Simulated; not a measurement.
# Magnetic state of FeP from several starts

A self-consistent run ends on one state, which hangs on the start. Several orders of FeP are therefore started and their energies compared.

Method: LDA; plane-wave spin-polarised DFT, collinear, default PAW files, self-consistent single point.

**What experiment says.**

“Anisotropic hyperfine interactions in FeP studied by 57Fe Mossbauer spectroscopy and 31P NMR” (2015, arxiv:1509.06953) quotes from earlier work for FeP, MnP-type orthorhombic, helimagnetic (earlier literature work): moment (Fe2 moment in the two-site helical model) 0.46 μB [literature value from one of two magnetic models that the neutron data could not …].

## 1. Set-up

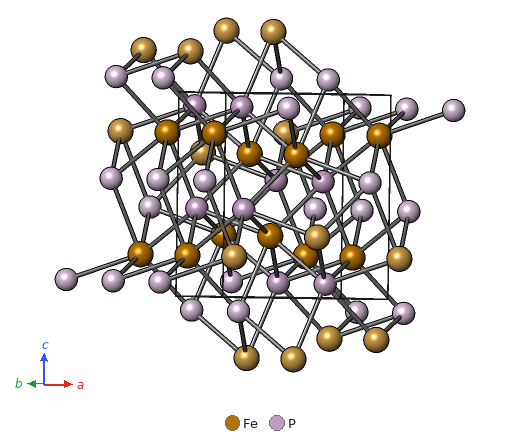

Start, viewed slightly off an axis; iron orange, phosphorus pink. 1×2×1 cells are drawn. Some periodic images of atoms are drawn too.

## 2. Start 1: ferro ++++

The density is converged from the given moments; the state reached depends on that start.

All moments start parallel, the simplest order.

input.yaml

```yaml
crystal:
  lattice:
    - [5.187, 0.0, 0.0]
    - [0.0, 3.093, 0.0]
    - [0.0, 0.0, 5.793]
  atoms:
    - { symbol: Fe, position: [0.995, 0.75, 0.2], spin: 2.8 }
    - { symbol: Fe, position: [0.005, 0.25, 0.8], spin: 2.8 }
    - { symbol: Fe, position: [0.505, 0.25, 0.7], spin: 2.8 }
    - { symbol: Fe, position: [0.495, 0.75, 0.3], spin: 2.8 }
    - { symbol: P, position: [0.81, 0.75, 0.57] }
    - { symbol: P, position: [0.19, 0.25, 0.43] }
    - { symbol: P, position: [0.69, 0.25, 0.07] }
    - { symbol: P, position: [0.31, 0.75, 0.93] }
magnetization:
  spin_polarized: true
kpoints:
  mp_grid: { grid: [10, 14, 8] }
hamiltonian:
  xc: lda
scf:
  occupations: { method: fermi_dirac, width: 0.05 }
  lower_state_search: "off"
checkpoint:
  write: ground.run
  compress: false
  write_wavefunctions: false
  write_every: 100000
```

Launch:

```bash
> dft run input.yaml --threads 4 --pin off --max-ram 8192MiB --backend cpu --events-out ev --progress --plain --runs-dir out
```

Numbers of over 12 decimals in the logs are rounded to 6 here.

The program printed:

```text
Engine: dft, aarch64-unknown-linux-gnu
Pseudopotentials: kind: paw
Pseudopotential: Fe, paw, valence charge 16, recommended cutoff 420 eV (normal), Fe.paw
Pseudopotential: P, paw, valence charge 5, recommended cutoff 420 eV (normal), P.paw
Functional definition: SPW92
  exchange = slater_x
  correlation = pw_c
Crystal: 8 atoms, lattice volume = 92.939 Å³
Basis set: ecut = 420 eV, 1817 PW (Γ)
Bands: 58, of which v1, the nominal top of the filled ones, is band 42 counted from 1 (41 counted from 0)
Symmetry: 8 space group operations
Space group: Pnma (ITA 62), of the structure as read, at distance tolerance 4.5e-5 Å
Magnetic group: BNS 62.441 (UNI 539), of the structure as read, at distance tolerance 4.5e-5 Å
k-points: 240 of 1120
Non-local potential: Fe, projectors of the file, l = 0: 3, l = 1: 2, l = 2: 3, l = 3: 1
Non-local potential: P, projectors of the file, l = 0: 2, l = 1: 2, l = 2: 2
PAW form: soft (Blöchl's): semilocal exchange-correlation on the pseudo side does not see the compensation charge
PAW frozen core: Fe, regenerated for the run's functional, and the local potential with it (the file was generated under x = pbe(κ = 0.804, μ = 0.219515), c = pbe(β = 0.066725))
PAW frozen core: P, regenerated for the run's functional, and the local potential with it (the file was generated under x = pbe(κ = 0.804, μ = 0.219515), c = pbe(β = 0.066725))
PAW one-centre angular grid: Fe, 590 points (default); XC on 64 Gauss nodes
PAW one-centre angular grid: P, 110 points (default); XC on 64 Gauss nodes
Initial density: superposition of atomic densities (chi_scale 0.1, normalization cell)
Starting moments: Σ|m| = 11.2 μB on 4 of 8 sites
Initial wavefunctions: pseudopotential atomic-orbital guess
Functional: x = slater, c = lda
SCF iter   1: F=—  HF=-20588.799653 eV  |F-HF|=—  |Δ(HF+E_count)|=         —  Δρ=1.08e-1 (↑8.75e-2 ↓1.08e-1)  dr2=4.33e0  dr2_m=7.51e0  M=5.075 μB ∫|m|=6.439 μB  β_m=0.30  ethr=3.10e-3  ⟨swp⟩=6.5  Hψ=109033  notcnv=0  defer=94
preconditioner: auto → Kerker (q_TF=auto, 2.683 Å⁻¹)  [metal: Δε(μ)=0.001 eV  Ē_g=8.641 eV  σ=0.050 eV  W_gap=0.01  n_scr=38 (ndim 8)  ℏωp=27.8 eV  f_vac=0.000  D(μ)=8.05/eV (n_scr^D=90)]
spin=Collinear: Kerker preconditioning applied to the charge; magnetization (m = ρ↑ − ρ↓) channel mixes plain (no charge-response kernel on spin).
SCF iter   2: F=—  HF=-20588.878008 eV  |F-HF|=—  |Δ(HF+E_count)|=   7.84e-2  Δρ=9.02e-2 (↑9.02e-2 ↓6.93e-2)  dr2=1.53e0  dr2_m=5.03e0  M=4.639 μB ∫|m|=6.004 μB  β_m=0.30  ethr=3.10e-3  ⟨swp⟩=2.3  Hψ=39743  notcnv=0  defer=2861
SCF iter   3: F=—  HF=-20589.026907 eV  |F-HF|=—  |Δ(HF+E_count)|=   1.49e-1  Δρ=7.01e-2 (↑7.01e-2 ↓6.41e-2)  dr2=8.81e-1  dr2_m=3.65e0  M=4.122 μB ∫|m|=5.485 μB  β_m=0.30  ethr=1.82e-3  ⟨swp⟩=2.0  Hψ=29074  notcnv=0  defer=2861
SCF iter   4: F=—  HF=-20589.045474 eV  |F-HF|=—  |Δ(HF+E_count)|=   1.86e-2  Δρ=5.31e-2 (↑5.31e-2 ↓5.11e-2)  dr2=5.78e-2  dr2_m=2.30e0  M=3.872 μB ∫|m|=5.164 μB  β_m=0.30  ethr=1.05e-3  ⟨swp⟩=2.1  Hψ=42336  notcnv=0  defer=2861
SCF iter   5: F=—  HF=-20589.240432 eV  |F-HF|=—  |Δ(HF+E_count)|=   1.95e-1  Δρ=4.83e-2 (↑4.63e-2 ↓4.83e-2)  dr2=2.02e-2  dr2_m=1.90e0  M=3.424 μB ∫|m|=4.670 μB  β_m=0.30  ethr=6.88e-5  ⟨swp⟩=2.7  Hψ=45582  notcnv=0  defer=2847
SCF iter   6: F=—  HF=-20589.401519 eV  |F-HF|=—  |Δ(HF+E_count)|=   1.61e-1  Δρ=4.22e-2 (↑4.14e-2 ↓4.22e-2)  dr2=1.84e-3  dr2_m=1.49e0  M=3.083 μB ∫|m|=4.260 μB  β_m=0.30  ethr=2.40e-5  ⟨swp⟩=2.0  Hψ=40783  notcnv=0  defer=2847
SCF iter   7: F=—  HF=-20589.530420 eV  |F-HF|=—  |Δ(HF+E_count)|=   1.29e-1  Δρ=3.81e-2 (↑3.70e-2 ↓3.81e-2)  dr2=5.08e-3  dr2_m=1.20e0  M=2.768 μB ∫|m|=3.871 μB  β_m=0.30  ethr=2.19e-6  ⟨swp⟩=2.1  Hψ=48971  notcnv=0  defer=2847
SCF iter   8: F=—  HF=-20589.630873 eV  |F-HF|=—  |Δ(HF+E_count)|=   1.00e-1  Δρ=3.39e-2 (↑3.31e-2 ↓3.39e-2)  dr2=5.69e-3  dr2_m=9.54e-1  M=2.500 μB ∫|m|=3.527 μB  β_m=0.30  ethr=2.19e-6  ⟨swp⟩=2.0  Hψ=47981  notcnv=0  defer=2847
SCF iter   9: F=—  HF=-20589.708769 eV  |F-HF|=—  |Δ(HF+E_count)|=   7.79e-2  Δρ=2.98e-2 (↑2.87e-2 ↓2.98e-2)  dr2=6.19e-3  dr2_m=7.28e-1  M=2.296 μB ∫|m|=3.243 μB  β_m=0.30  ethr=2.19e-6  ⟨swp⟩=2.0  Hψ=47676  notcnv=0  defer=2847
SCF iter  10: F=—  HF=-20589.767369 eV  |F-HF|=—  |Δ(HF+E_count)|=   5.86e-2  Δρ=2.45e-2 (↑2.45e-2 ↓2.44e-2)  dr2=2.99e-3  dr2_m=5.05e-1  M=2.181 μB ∫|m|=3.037 μB  β_m=0.30  ethr=2.19e-6  ⟨swp⟩=2.1  Hψ=49539  notcnv=0  defer=2847
[...]
spin-set hold released at iteration 11 (site moments contracting): the magnetisation degrees of freedom join the quasi-Newton model from the next iteration; the mixer history was flushed
SCF iter  12: F=—  HF=-20589.838950 eV  |F-HF|=—  |Δ(HF+E_count)|=   3.12e-2  Δρ=1.81e-2 (↑1.81e-2 ↓1.81e-2)  dr2=2.89e-4  dr2_m=2.78e-1  M=1.939 μB ∫|m|=2.659 μB  β_m=0.39  ethr=1.03e-7  ⟨swp⟩=3.0  Hψ=52621  notcnv=0  defer=2854
SCF iter  13: F=—  HF=-20589.903768 eV  |F-HF|=—  |Δ(HF+E_count)|=   6.48e-2  Δρ=6.83e-3 (↑6.83e-3 ↓6.28e-3)  dr2=2.49e-4  dr2_m=3.65e-2  M=1.673 μB ∫|m|=2.135 μB  β_m=0.63  ethr=1.03e-7  ⟨swp⟩=4.0  Hψ=73585  notcnv=0  defer=2872
SCF iter  14: F=—  HF=-20589.914885 eV  |F-HF|=—  |Δ(HF+E_count)|=   1.11e-2  Δρ=1.66e-3 (↑8.45e-4 ↓1.66e-3)  dr2=1.47e-3  dr2_m=1.06e-3  M=1.500 μB ∫|m|=1.809 μB  β_m=0.80  ethr=1.03e-7  ⟨swp⟩=3.0  Hψ=61424  notcnv=0  defer=2863
SCF iter  15: F=—  HF=-20589.915436 eV  |F-HF|=—  |Δ(HF+E_count)|=   5.51e-4  Δρ=1.30e-3 (↑1.30e-3 ↓7.83e-4)  dr2=2.24e-3  dr2_m=3.14e-4  M=1.487 μB ∫|m|=1.781 μB  β_m=0.81  ethr=1.03e-7  ⟨swp⟩=2.9  Hψ=54852  notcnv=0  defer=2863
SCF iter  16: F=—  HF=-20589.915364 eV  |F-HF|=—  |Δ(HF+E_count)|=   7.17e-5  Δρ=4.18e-4 (↑4.18e-4 ↓3.06e-4)  dr2=2.57e-4  dr2_m=1.09e-5  M=1.463 μB ∫|m|=1.748 μB  β_m=0.74  ethr=1.03e-7  ⟨swp⟩=2.1  Hψ=45674  notcnv=0  defer=2863
SCF iter  17: F=—  HF=-20589.915322 eV  |F-HF|=—  |Δ(HF+E_count)|=   4.26e-5  Δρ=8.72e-5 (↑6.84e-5 ↓8.72e-5)  dr2=7.41e-6  dr2_m=1.29e-6  M=1.456 μB ∫|m|=1.735 μB  β_m=0.80  ethr=1.03e-7  ⟨swp⟩=2.2  Hψ=38567  notcnv=0  defer=2863
SCF iter  18: F=—  HF=-20589.915320 eV  |F-HF|=—  |Δ(HF+E_count)|=   1.40e-6  Δρ=1.94e-5 (↑1.71e-5 ↓1.94e-5)  dr2=1.48e-7  dr2_m=1.58e-7  M=1.457 μB ∫|m|=1.736 μB  β_m=0.89  ethr=8.82e-9  ⟨swp⟩=2.5  Hψ=40000  notcnv=0  defer=2863
iter 19 did not close the SCF: its close was put off for a magnetic moment that had not settled (scf_convergence_deferred on its scf_iter line)
SCF iter  19: F=-20589.915320 eV  HF=-20589.915320 eV  |F-HF|=4.14e-8  |Δ(HF+E_count)|=   2.67e-8  Δρ=5.81e-6 (↑4.40e-6 ↓5.81e-6)  dr2=4.86e-8  dr2_m=4.95e-9  M=1.457 μB ∫|m|=1.737 μB  β_m=0.95  ethr=1.19e-10  ⟨swp⟩=2.7  Hψ=54940  notcnv=0
SCF iter  20: F=-20589.915320 eV  HF=-20589.915320 eV  |F-HF|=1.40e-9  |Δ(HF+E_count)|=   5.20e-9  Δρ=1.03e-6 (↑7.24e-7 ↓1.03e-6)  dr2=1.33e-9  dr2_m=6.92e-11  M=1.457 μB ∫|m|=1.737 μB  ethr=5.78e-11  ⟨swp⟩=1.0  Hψ=60805  notcnv=0
SCF 1 converged in 20 iterations: F = -20589.915320 eV  dr2 = 1.33e-9
  greatest PAW one-centre occupation: 1.002 electrons in one spin orbital (limit 2), on the Fe atom at site 3 (counted from 0), in its partial waves of l = 1
SCF converged after 20 iterations
Magnetization: 1.4574 μB (42.7287 up, 41.2713 down)
Absolute magnetization: 1.7368 μB (∫|ρ↑−ρ↓|, with the PAW one-centre terms)
Spin contamination: 0.0166 ħ² per cell (⟨S²⟩ above its minimum at these occupations)
Per-site moments (μB) at R_I (Å): [(0.382596, 0.933024), (0.382596, 0.933024), (0.382596, 0.933024), (0.382596, 0.933024), (-0.018064, 0.933024), (-0.018064, 0.933024), (-0.018064, 0.933024), (-0.018064, 0.933024)]
Free energy (F): -20589.915320 eV
Harris-Foulkes:  -20589.915320 eV  (|F-HF|=1.40e-9)
Internal energy: -20589.873457 eV  (E = F + TS)
E sigma→0 (E₀):  -20589.894389 eV
Entropy (-TS):   -0.041863 eV (-5.233 meV/atom)
Fermi energy:    15.916515 eV
--- Per-component energies (eV) ---
  E_band       = -835.983007
  E_kinetic    = 1724.264896
  E_local      = -10588.831715  (includes V_loc(G=0)·N_el)
  E_nonlocal   = 1010.820136
  E_hartree    = 4551.850038
  E_xc         = -727.374876
  E_vxc        = -868.530288  (∫ρ·V_xc dr)
  E_paw        = -7375.952842  (= ΣΔE_a)
  E_vpaw       = -1217.413007  (= ΣTr[D̂ρ^β])
  E_aug_tail   = 0.003380  (compensation charges beyond the density's cutoff)
  E_ewald      = -9186.728022
  E_core_change = 2.075549  (= ΣΔE_core)
  E_smearing   = -0.041863  (= −TS)
  E_closure    = 0.000000  (closes the sum)
  Σ components = -20589.915320   (vs F -20589.915320, Δ=0.00e0)
```

Run time: 65 s. Hardware: 4 threads of Arm Neoverse V2, shared host; peak memory 1.7 GiB; 4.2 min of CPU time.

In the SCF lines HF is the Harris–Foulkes energy and dr2 the Hartree energy of the density residual, in eV; the loop may stop once dr2 is under the threshold and the program's other checks hold. Hψ counts applications of the Hamiltonian.

Site moment by atom:

```
atom  site moment (μB)
 Fe1             0.383
 Fe2             0.383
 Fe3             0.383
 Fe4             0.383
  P5            -0.018
  P6            -0.018
  P7            -0.018
  P8            -0.018
```

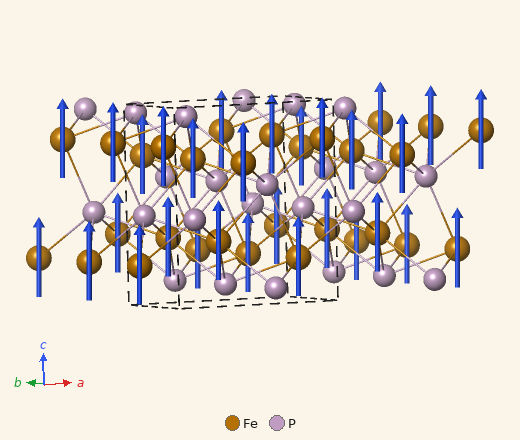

Site moment as arrows, the longest 0.383 μB. Up and down stand for the sign. Arrows give size and sign along the axis of quantisation, drawn up and down the page. 2×3×1 cells are drawn. Some periodic images of atoms are drawn too.

The run ends ferromagnetic, with moments up to 0.383 μB.

## 3. Start 2: antiferro +−+−

Opposed moments come next; the k mesh has the same density, so that energies compare.

input.yaml, the sections that differ from step 2:

```yaml
crystal:
  lattice:
    - [5.187, 0.0, 0.0]
    - [0.0, 3.093, 0.0]
    - [0.0, 0.0, 5.793]
  atoms:
    - { symbol: Fe, position: [0.995, 0.75, 0.2], spin: 2.8 }
    - { symbol: Fe, position: [0.005, 0.25, 0.8], spin: -2.8 }
    - { symbol: Fe, position: [0.505, 0.25, 0.7], spin: 2.8 }
    - { symbol: Fe, position: [0.495, 0.75, 0.3], spin: -2.8 }
    - { symbol: P, position: [0.81, 0.75, 0.57] }
    - { symbol: P, position: [0.19, 0.25, 0.43] }
    - { symbol: P, position: [0.69, 0.25, 0.07] }
    - { symbol: P, position: [0.31, 0.75, 0.93] }
# magnetization, kpoints, hamiltonian, scf, checkpoint: as in step 2
```

The program printed:

```text
[...]
Crystal: 8 atoms, lattice volume = 92.939 Å³
Basis set: ecut = 420 eV, 1817 PW (Γ)
Bands: 58, of which v1, the nominal top of the filled ones, is band 42 counted from 1 (41 counted from 0)
Symmetry: 4 space group operations
[...]
k-points: 240 of 1120 (time reversal used)
[...]
Starting moments: Σ|m| = 11.2 μB on 4 of 8 sites
Starting magnetic order: antiferromagnet; an inversion exchanges its spin sublattices: spin-degenerate at every k-point
[...]
SCF iter   1: F=—  HF=-20589.559843 eV  |F-HF|=—  |Δ(HF+E_count)|=         —  Δρ=9.16e-2 (↑9.16e-2 ↓9.16e-2)  dr2=4.32e0  dr2_m=6.40e0  M=-0.000 μB ∫|m|=6.547 μB  β_m=0.30  ethr=3.10e-3  ⟨swp⟩=6.0  Hψ=108765  notcnv=0  defer=234
[...]
SCF iter  20: F=-20589.954751 eV  HF=-20589.954751 eV  |F-HF|=2.27e-8  |Δ(HF+E_count)|=   2.69e-8  Δρ=3.25e-6 (↑3.25e-6 ↓2.36e-6)  dr2=2.70e-8  dr2_m=5.79e-10  M=0.000 μB ∫|m|=2.566 μB  ethr=1.19e-10  ⟨swp⟩=2.0  Hψ=49963  notcnv=0
SCF 1 converged in 20 iterations: F = -20589.954751 eV  dr2 = 2.70e-8
[...]
SCF converged after 20 iterations
Magnetization: 0.0000 μB (42.0000 up, 42.0000 down)
Absolute magnetization: 2.5656 μB (∫|ρ↑−ρ↓|, with the PAW one-centre terms)
[...]
Per-site moments (μB) at R_I (Å): [(0.581827, 0.933024), (-0.581826, 0.933024), (0.581827, 0.933024), (-0.581826, 0.933024), (0.000178785, 0.933024), (-0.000178896, 0.933024), (0.000178785, 0.933024), (-0.000178896, 0.933024)]
Free energy (F): -20589.954751 eV
[...]
Internal energy: -20589.931308 eV  (E = F + TS)
E sigma→0 (E₀):  -20589.943030 eV
Entropy (-TS):   -0.023443 eV (-2.930 meV/atom)
Fermi energy:    15.885970 eV
[...]
```

Wall time 1.8 min (4 threads); peak memory 1.8 GiB.

Site moment by atom:

```
atom  site moment (μB)
 Fe1             0.582
 Fe2            -0.582
 Fe3             0.582
 Fe4            -0.582
  P5             0.000
  P6             0.000
  P7             0.000
  P8             0.000
```

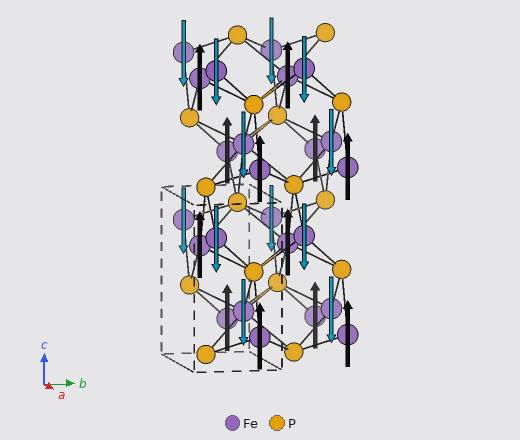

Site moment as arrows, the longest 0.582 μB. Up and down stand for the sign. Arrows give size and sign along the axis of quantisation, drawn up and down the page. The two directions have two colours. 1×2×2 cells are drawn. Some periodic images of atoms are drawn too.

The run ends antiferromagnetic, with moments up to 0.582 μB, 4.93 meV an atom below the first run in free energy.

## 4. Run 3 (antiferro +−−+)

A self-consistent run from these starting moments shows which magnetic state they lead to.

Changes to input.yaml since step 3:

```diff
@@ -8,4 +8,4 @@
     - { symbol: Fe, position: [0.005, 0.25, 0.8], spin: -2.8 }
-    - { symbol: Fe, position: [0.505, 0.25, 0.7], spin: 2.8 }
-    - { symbol: Fe, position: [0.495, 0.75, 0.3], spin: -2.8 }
+    - { symbol: Fe, position: [0.505, 0.25, 0.7], spin: -2.8 }
+    - { symbol: Fe, position: [0.495, 0.75, 0.3], spin: 2.8 }
     - { symbol: P, position: [0.81, 0.75, 0.57] }
```

The program printed:

```text
[...]
Crystal: 8 atoms, lattice volume = 92.939 Å³
Basis set: ecut = 420 eV, 1817 PW (Γ)
Bands: 58, of which v1, the nominal top of the filled ones, is band 42 counted from 1 (41 counted from 0)
Symmetry: 4 space group operations
[...]
k-points: 240 of 1120 (time reversal used)
[...]
Starting moments: Σ|m| = 11.2 μB on 4 of 8 sites
[...]
Per-site moments (μB) at R_I (Å): [(0.516227, 0.933024), (-0.516228, 0.933024), (-0.516228, 0.933024), (0.516227, 0.933024), (0.000969365, 0.933024), (-0.000969106, 0.933024), (-0.000969106, 0.933024), (0.000969365, 0.933024)]
Free energy (F): -20589.951603 eV
[...]
Internal energy: -20589.929350 eV  (E = F + TS)
E sigma→0 (E₀):  -20589.940477 eV
Entropy (-TS):   -0.022253 eV (-2.782 meV/atom)
Fermi energy:    15.873075 eV
[...]
[key lines of the parts left out:]
SCF converged after 20 iterations
Magnetization: -0.0000 μB (42.0000 up, 42.0000 down)
```

Run time: 2.1 min. Hardware: 4 threads; peak memory 1.8 GiB.

Site moment by atom:

```
atom  site moment (μB)
 Fe1             0.516
 Fe2            -0.516
 Fe3            -0.516
 Fe4             0.516
  P5             0.001
  P6            -0.001
  P7            -0.001
  P8             0.001
```

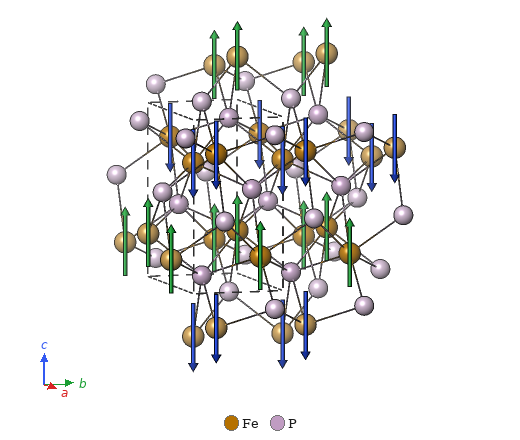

Site moment as arrows, the longest 0.516 μB. Up and down stand for the sign. Arrows give size and sign along the axis of quantisation, drawn up and down the page. The two directions have two colours. 1×2×1 cells are drawn. Some periodic images of atoms are drawn too.

The run ends antiferromagnetic, with moments up to 0.516 μB, 4.54 meV an atom below the first run in free energy.

## 5. Run 4 (antiferro q=(0,0,1/2) +−−++−+−)

Wavevectors q are in fractions of the reciprocal vectors of the first cell as typed.

This order needs a doubled cell of 16 atoms.

input.yaml

```yaml
crystal:
  lattice:
    - [5.187, 0.0, 0.0]
    - [0.0, 3.093, 0.0]
    - [0.0, 0.0, 11.586]
  atoms:
    - { symbol: Fe, position: [0.995, 0.75, 0.1], spin: 2.8 }
    - { symbol: Fe, position: [0.995, 0.75, 0.6], spin: -2.8 }
    - { symbol: Fe, position: [0.005, 0.25, 0.4], spin: -2.8 }
    - { symbol: Fe, position: [0.005, 0.25, 0.9], spin: 2.8 }
    - { symbol: Fe, position: [0.505, 0.25, 0.35], spin: 2.8 }
    - { symbol: Fe, position: [0.505, 0.25, 0.85], spin: -2.8 }
    - { symbol: Fe, position: [0.495, 0.75, 0.15], spin: 2.8 }
    - { symbol: Fe, position: [0.495, 0.75, 0.65], spin: -2.8 }
    - { symbol: P, position: [0.81, 0.75, 0.285] }
    - { symbol: P, position: [0.81, 0.75, 0.785] }
    - { symbol: P, position: [0.19, 0.25, 0.215] }
    - { symbol: P, position: [0.19, 0.25, 0.715] }
    - { symbol: P, position: [0.69, 0.25, 0.035] }
    - { symbol: P, position: [0.69, 0.25, 0.535] }
    - { symbol: P, position: [0.31, 0.75, 0.465] }
    - { symbol: P, position: [0.31, 0.75, 0.965] }
magnetization:
  spin_polarized: true
kpoints:
  mp_grid: { grid: [10, 14, 4] }
hamiltonian:
  xc: lda
scf:
  occupations: { method: fermi_dirac, width: 0.05 }
  lower_state_search: "off"
checkpoint:
  write: ground.run
  compress: false
  write_wavefunctions: false
  write_every: 100000
```

The program printed:

```text
[...]
Crystal: 16 atoms, lattice volume = 185.879 Å³
Basis set: ecut = 420 eV, 3629 PW (Γ)
Bands: 115, of which v1, the nominal top of the filled ones, is band 84 counted from 1 (83 counted from 0)
Symmetry: 4 space group operations
[...]
k-points: 144 of 560 (time reversal used)
[...]
Starting moments: Σ|m| = 22.4 μB on 8 of 16 sites
[...]
Free energy (F): -41179.896261 eV
[...]
Internal energy: -41179.834949 eV  (E = F + TS)
E sigma→0 (E₀):  -41179.865605 eV
Entropy (-TS):   -0.061312 eV (-3.832 meV/atom)
Fermi energy:    15.937545 eV
[...]
[key lines of the parts left out:]
SCF converged after 20 iterations
Magnetization: 0.0000 μB (84.0000 up, 84.0000 down)
```

The job ended after 2.6 min (4 threads; peak memory 3.2 GiB).

The run ends antiferromagnetic, with moments up to 0.579 μB, 4.10 meV an atom below the first run in free energy.

[end of part 1 of 2]

[Logs and program files are shortened in this print: banners, set-up blocks, solver, clock and traceback lines can be left out without a mark of their own.]

[Logs are printed without paths, hosts, clocks, repeated set-up lines and the standing remarks that a program may print on its own settings, such as how far it seeks lower states.]

[Hosts, paths, dates, database ids (printed as entryN), source tags and the programs' standing remarks are cut or masked in the printed files.]

[Where a cell is said to come from a database of computed structures, the database is the Materials Project.]
